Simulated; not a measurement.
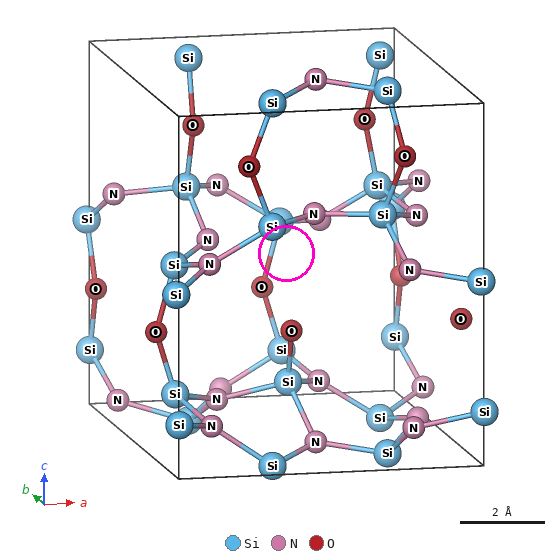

Ball-and-stick drawing of the structure, looking slightly off an axis. The frame is the supercell; atoms at its boundary are shown with their periodic copies. The host is Si2N2O, in a cell of 40 sites, and the cell carries a charge of -3. A ring marks the defect's site.

### What kind of defect was put in?

A silicon vacancy. Around the empty site lie three N and one O at about 1.9 to 2.0 Å.

The calculation: unnamed code, DFT PBE, scalar-relativistic, plane waves, PAW, with a 420 eV plane-wave basis, 2×2×2 k-mesh, Gaussian smearing of 0.01 eV, collinear spins.

### Is a magnetic moment found?

Yes, 1.0 μB in the cell.

The atoms were relaxed in the host's cell with DFT PBE, scalar-relativistic, plane waves, PAW.

The PBE relaxation behind this (39 atoms in its input) needed 93 s of wall time on 4 threads of Arm Neoverse V1, with a peak memory of 1.6 GiB. The machine was shared, so the time is rough. The program was a development build.
